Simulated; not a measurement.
**Run report: Zn2O2 (charge +3), single-point calculation**

- system: Zn2O2, charge +3, multiplicity 2
- method: UKS HSE06-d4/def2-mTZVP

Some settings of this run were made unusual or wrong on purpose. The geometry comes from this level: PBE-D4/def2-SVP.

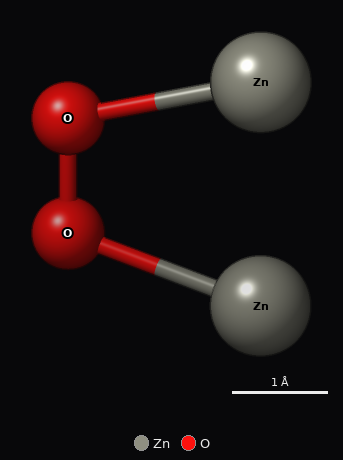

**Figure 1.** The structure as given in the input (ball-and-stick view, seen at a tilt). Sticks mark near contacts.

**Input**
```yaml
crystal:
  periodic: [false, false, false]
  atoms:
    - {symbol: Zn, position_ang: [1.622754, -0.048297, -0.136932]}
    - {symbol: Zn, position_ang: [-0.304655, 1.081953, -1.177771]}
    - {symbol: O, position_ang: [-0.165594, -0.805479, 0.927062]}
    - {symbol: O, position_ang: [-1.152505, -0.228186, 0.387641]}
basis:
  gaussian: {orbitals: def2-mTZVP, final_grid: {core_spheres: 8, valence_spheres: 7, degree: 23}}
total_charge: 3
magnetization: {spin_polarized: true, initial_magnetization: 1}
hamiltonian: {xc: {name: HSE06}, dispersion: d4}
scf: {omitted_lower_state_checks: [starts]}
output: {forces: true}
```

Run on 4 threads of Arm Neoverse V2, 23 GiB of memory available, shared host.

Launched with:
```bash
dft run in.yaml --threads 4 --pin off --events-out ev --progress --plain --max-ram 3916MiB
```

**Output**
```
Functional definition: HSE06
  name "HSE06"
  cite "Heyd, Scuseria & Ernzerhof, J. Chem. Phys. 118, 8207 (2003) doi:10.1063/1.1564060"
  cite "Krukau, Vydrov, Izmaylov & Scuseria, J. Chem. Phys. 125, 224106 (2006) doi:10.1063/1.2404663"
  cite "Heyd & Scuseria, J. Chem. Phys. 120, 7274 (2004) doi:10.1063/1.1668634"
  cite "Ernzerhof & Perdew, J. Chem. Phys. 109, 3313 (1998) doi:10.1063/1.476928"
  cite "Perdew, Burke & Ernzerhof, Phys. Rev. Lett. 77, 3865 (1996) doi:10.1103/PhysRevLett.77.3865"
  parent pbe
  parameter a = 0.25
  parameter omega = 0.11/bohr
  # The whole range is PBE's own exchange, as in plane waves. The composition of these papers is wPBEh.
  exchange = pbe_x - a*pbe_x_sr(omega) + a*exact_x_sr(omega)
  correlation = pbe_c
these checks for a lower state are left out or cut short: starts
1149 factors; integrals over basis functions are off by at most 6.4e-4 eV
73 factors; integrals over basis functions are off by at most 1.7e-6 eV
mean field evaluation 1: about -100554.9522 eV, gradient 2.5e2 eV
mean field evaluation 2: about -99575.3132 eV, gradient 4.2e2 eV
mean field evaluation 4: about -100836.9666 eV, gradient 6.5e1 eV
mean field evaluation 8: about -100863.3133 eV, gradient 4.9e1 eV
mean field evaluation 16: about -100870.0830 eV, gradient 9.3e-2 eV
mean field -100870.08367954 eV, -3706.9072030248 hartree, gradient 1.3e-5 eV, S^2 1.649710; 0 other end points of the search recorded, 0 dependent functions left out
the calculation of the forces begins
reference -100870.08371495 eV, -3706.9072043260 hartree; 37, 36 occupied and 77, 78 virtual orbitals, 1149 factors
Total energy: -100870.13409988 eV, -3706.9090559379 hartree
Atom 0 at     1.622754    -0.048297    -0.136932 Å, force     2.641579    -1.093919     0.915780 eV/Å
Atom 1 at    -0.304655     1.081953    -1.177771 Å, force    -1.976026     1.616009    -1.579788 eV/Å
Atom 2 at    -0.165594    -0.805479     0.927062 Å, force    -3.259959     1.453070    -1.269617 eV/Å
Atom 3 at    -1.152505    -0.228186     0.387641 Å, force     2.594406    -1.975159     1.933626 eV/Å
Dipole moment:     0.315661     0.252973    -0.307164 e Å
Checks for a lower state left out: starts
```

**Outcome**

```tsv
quantity	value
outcome	converged
total energy	−100870.1341 eV
mean-field energy	−100870.0837 eV
dispersion energy	−0.0504 eV
⟨S²⟩	1.650
SCF solution under orbital rotations	stable
largest force (length of the vector)	3.791 eV/Å
wall time	4.8 s (CPU time 17 s)
peak memory	0.4 GiB
```

**Diagnosis**

The input was spoiled on purpose: charge. The program still converged, but the numbers can't be taken as results for the intended system. ⟨S²⟩ is 1.65 against 0.75 for a pure state: the solution is spin-contaminated.
